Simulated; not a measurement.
# BeF (doublet): one geometry, many settings at distance F1–Be2 = 1.917 Å

Aim: run BeF (doublet) at one geometry under a spread of methods and options, and see what each costs and gives.

Computed with an electronic-structure code, Gaussian basis. Level: the settings change from run to run.

21 further runs of the same task are left out: 10 for a known fault of the program, 9 that didn't finish, 2 set aside as unsound or not needed.

### 1 The geometry

The geometry derives from a PBE0/def2-TZVP stationary point (not a proven minimum). One bond is set to the value named and the two fragments are kept rigid.

2 atoms, charge 0, spin multiplicity 2.

Atoms are counted from 1 here; the program's logs count them from 0.

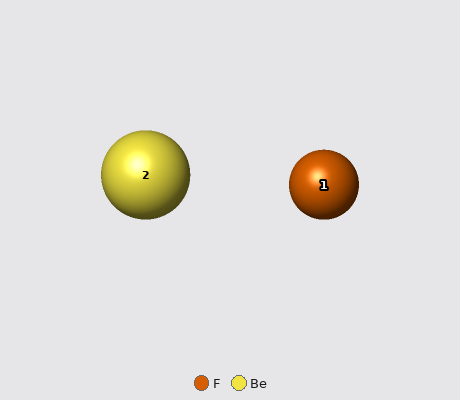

The geometry (fluorine orange, beryllium yellow); atoms are numbered from 1 in the order of the file.

Geometry (Å):

| atom | x (Å) | y (Å) | z (Å) |
| --- | --- | --- | --- |
| F1 | 0.0000 | 0.0000 | 0.0000 |
| Be2 | 0.0000 | 0.0000 | 1.9170 |

### 2 MP2 on ROHF/def2-TZVP

in.yaml reads:

```yaml
crystal:
  periodic: [false, false, false]
  atoms:
    - {symbol: F, position_ang: [0.000000, 0.000000, 0.000000]}
    - {symbol: Be, position_ang: [0.000000, 0.000000, 1.917000]}
basis:
  gaussian: {orbitals: def2-TZVP}
magnetization: {spin_polarized: false, initial_magnetization: 1}
correlation: {method: mp2, electrons: outside_noble_gas}
output: {forces: true}
```

Run with:

```sh
dft run in.yaml --threads 1 --pin off --events-out ev --progress --plain --max-ram 2393MiB
```

Log:

```text
Functional definition: HF
  name "HF"
  cite "Fock, Z. Phys. 61, 126 (1930) doi:10.1007/BF01340294"
  parent pbe
  exchange = exact_x
  correlation = 0
362 factors; integrals over basis functions are off by at most 8.0e-4 eV
mean field evaluation 1: about -3101.2311 eV, gradient 3.4e1 eV
mean field evaluation 2: about -3101.2337 eV, gradient 3.4e1 eV
mean field evaluation 4: about -3104.0440 eV, gradient 2.0e0 eV
mean field evaluation 8: about -3104.1323 eV, gradient 9.2e-2 eV
mean field evaluation 16: about -3100.5362 eV, gradient 1.9e-3 eV
mean field -3104.13239161 eV, -114.0747613353 hartree, gradient 5.9e-6 eV, S^2 0.750000; 3 other end points of the search recorded, 0 dependent functions left out
mean field evaluation 32: about -3103.9858 eV, gradient 2.3e0 eV
2 core orbitals not correlated: weight in the atoms' cores, before any rotation towards them, 1.000 or more for the frozen orbitals, at most 0.000 for the correlated occupied ones
reference -3104.13239161 eV, -114.0747613353 hartree; 5, 4 occupied and 43, 44 virtual orbitals, 362 factors
second order -7.80360604 eV of doubles, -0.00259510 eV of singles
the calculation of the forces begins
Total energy: -3111.93859275 eV, -114.3616339357 hartree
Atom 0 at     0.000000     0.000000     0.000000 Å, force    -0.000000     0.000000     4.724750 eV/Å
Atom 1 at     0.000000     0.000000     1.917000 Å, force     0.000000    -0.000000    -4.724750 eV/Å
Dipole moment:     0.000000    -0.000000     0.751933 e Å
```

Run time: 1.6 s. Hardware: 1 thread of Intel Xeon at 2.50GHz, shared host.

### 3 HF/pcseg-2

in.yaml reads:

```yaml
crystal:
  periodic: [false, false, false]
  atoms:
    - {symbol: F, position_ang: [0.000000, 0.000000, 0.000000]}
    - {symbol: Be, position_ang: [0.000000, 0.000000, 1.917000]}
basis:
  gaussian: {orbitals: pcseg-2, point_charges: [{charge: -0.50, position_ang: [3.803, -0.047, -0.786]}]}
magnetization: {spin_polarized: true, initial_magnetization: 1}
hamiltonian: {xc: hf}
output: {orbitals: {seedname: orbitals}}
```

The command is unchanged.

Log:

```text
Functional definition: HF
  name "HF"
  cite "Fock, Z. Phys. 61, 126 (1930) doi:10.1007/BF01340294"
  parent pbe
  exchange = exact_x
  correlation = 0
336 factors; their error is unknown
mean field evaluation 1: about -3101.0030 eV, gradient 2.4e1 eV
mean field evaluation 2: about -3102.2661 eV, gradient 2.2e1 eV
mean field evaluation 4: about -3103.7933 eV, gradient 8.9e-1 eV
mean field evaluation 8: about -3103.8156 eV, gradient 9.6e-2 eV
mean field evaluation 16: about -3099.7602 eV, gradient 4.3e0 eV
mean field -3103.85397325 eV, -114.0645296492 hartree, gradient 2.4e-5 eV, S^2 0.751721; 0 other end points of the search recorded, 0 dependent functions left out
reference -3103.85397325 eV, -114.0645296492 hartree; 7, 6 occupied and 38, 39 virtual orbitals, 336 factors
Total energy: -3103.85397325 eV, -114.0645296492 hartree
```

Wall time 0.37 s (1 thread of Intel Xeon at 2.50GHz, shared host).

From the report: ⟨S²⟩ of the determinant 0.752 (pure doublet: 0.75).

### 4 CCSD on UHF/aug-cc-pVDZ

in.yaml reads:

```yaml
crystal:
  periodic: [false, false, false]
  atoms:
    - {symbol: F, position_ang: [0.000000, 0.000000, 0.000000]}
    - {symbol: Be, position_ang: [0.000000, 0.000000, 1.917000]}
basis:
  gaussian: {orbitals: aug-cc-pVDZ}
magnetization: {spin_polarized: true, initial_magnetization: 1}
correlation: {method: ccsd, electrons: all}
scf: {lower_state_search: light}
```

The command is unchanged.

Log:

```text
Functional definition: HF
  name "HF"
  cite "Fock, Z. Phys. 61, 126 (1930) doi:10.1007/BF01340294"
  parent pbe
  exchange = exact_x
  correlation = 0
419 factors; integrals over basis functions are off by at most 6.4e-4 eV
mean field evaluation 1: about -3100.6267 eV, gradient 2.3e1 eV
mean field evaluation 2: about -3100.6311 eV, gradient 2.3e1 eV
mean field evaluation 4: about -3103.2937 eV, gradient 2.3e0 eV
mean field evaluation 8: about -3103.4472 eV, gradient 2.2e-1 eV
mean field evaluation 16: about -3101.8862 eV, gradient 2.1e1 eV
mean field evaluation 32: about -3097.1564 eV, gradient 1.2e-2 eV
mean field evaluation 64: about -3095.2523 eV, gradient 3.4e-1 eV
mean field evaluation 96: about -3100.9888 eV, gradient 3.9e0 eV
mean field -3103.44902268 eV, -114.0496479903 hartree, gradient 2.9e-6 eV, S^2 0.751440; 0 other end points of the search recorded, 0 dependent functions left out
reference -3103.44902268 eV, -114.0496479903 hartree; 7, 6 occupied and 39, 40 virtual orbitals, 419 factors
second order -6.67206976 eV of doubles, -0.00000000 eV of singles
cycle   1  -6.37694533 eV  change    3.0e-1 eV  update   1.0e-1
cycle   2  -6.58199572 eV  change   -2.1e-1 eV  update   3.8e-2
cycle   3  -6.63685736 eV  change   -5.5e-2 eV  update   2.0e-2
cycle   4  -6.64080047 eV  change   -3.9e-3 eV  update   6.8e-3
cycle   5  -6.63573499 eV  change    5.1e-3 eV  update   3.0e-3
cycle   6  -6.63623467 eV  change   -5.0e-4 eV  update   1.2e-3
cycle   7  -6.63682573 eV  change   -5.9e-4 eV  update   4.5e-4
cycle   8  -6.63682089 eV  change    4.8e-6 eV  update   2.2e-4
cycle   9  -6.63679637 eV  change    2.5e-5 eV  update   1.1e-4
cycle  10  -6.63684130 eV  change   -4.5e-5 eV  update   4.9e-5
cycle  11  -6.63680934 eV  change    3.2e-5 eV  update   1.9e-5
cycle  12  -6.63681149 eV  change   -2.2e-6 eV  update   8.8e-6
Total energy: -3110.08583417 eV, -114.2935463140 hartree
```

Run time: 2.8 s. Hardware: 1 thread of Intel Xeon at 2.50GHz, shared host.

From the report: ⟨S²⟩ of the determinant 0.751 (pure doublet: 0.75); correlation -6.6368 eV; T1 0.021; largest double amplitude 0.03.

### 5 All runs side by side

| level | correlated | functions | energy (eV) | time |
| --- | --- | --- | --- | --- |
| MP2 on ROHF/def2-TZVP | outside noble gas | 50 | -3111.9386 | 1.6 s |
| HF/pcseg-2 (beside a point charge) |  | 45 | -3103.8540 | 0.37 s |
| CCSD on UHF/aug-cc-pVDZ | all | 46 | -3110.0858 | 2.8 s |

### 6 Results

| quantity | value |
| --- | --- |
| runs | 3 |
| quickest | HF/pcseg-2 (beside a point charge), 0.37 s |
| slowest | CCSD on UHF/aug-cc-pVDZ, 2.8 s |

Total energies in different bases, with other cores or another treatment of relativity can't be set against each other. CCSD on UHF/aug-cc-pVDZ took 7 times as long as HF/pcseg-2 (beside a point charge); the jobs differ in more than the method.
